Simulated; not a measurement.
# How the 5d states of Ta change at the (100) surface

A free-standing slab of Ta with (100) faces, 8 atomic layers thick. Calculated with the PBEsol functional (a plane-wave cutoff of 420 eV and 12 × 12 × 1 k-points). Curves are smoothed (Gaussian, σ = 0.15 eV).

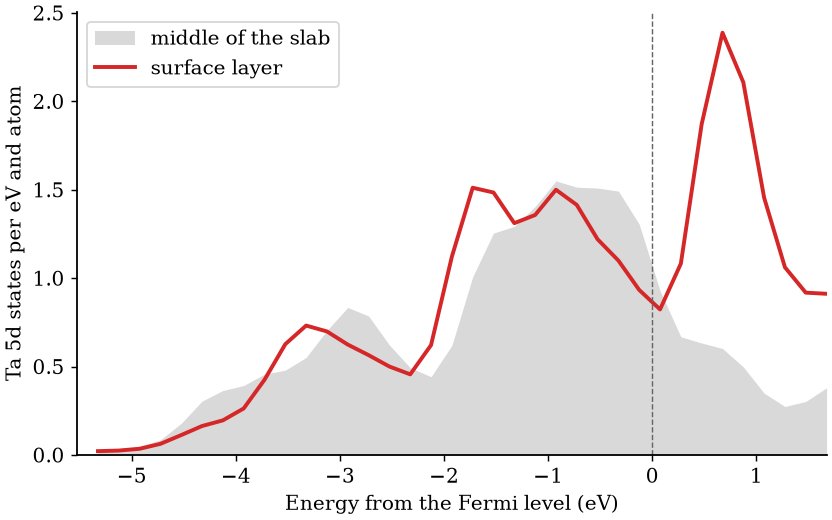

In the range drawn the filled Ta 5d states of a surface atom lie at −1.72 eV on average, those of an atom in the middle of the slab at −1.70 eV. At the Fermi level the surface atom has 0.86 Ta 5d states per eV, the inner one 1.1.

The run has no spin–orbit coupling, which matters for Ta. So thin a slab has no true bulk in its middle.

Measured cost: 11 s on 8 threads of Intel Xeon at 2.80GHz (Skylake/Cascade Lake), shared host (SCF, states at listed k-points and DOS, PBEsol, Ta, 8 atoms, k-mesh 12×12×1, cutoff 420 eV).
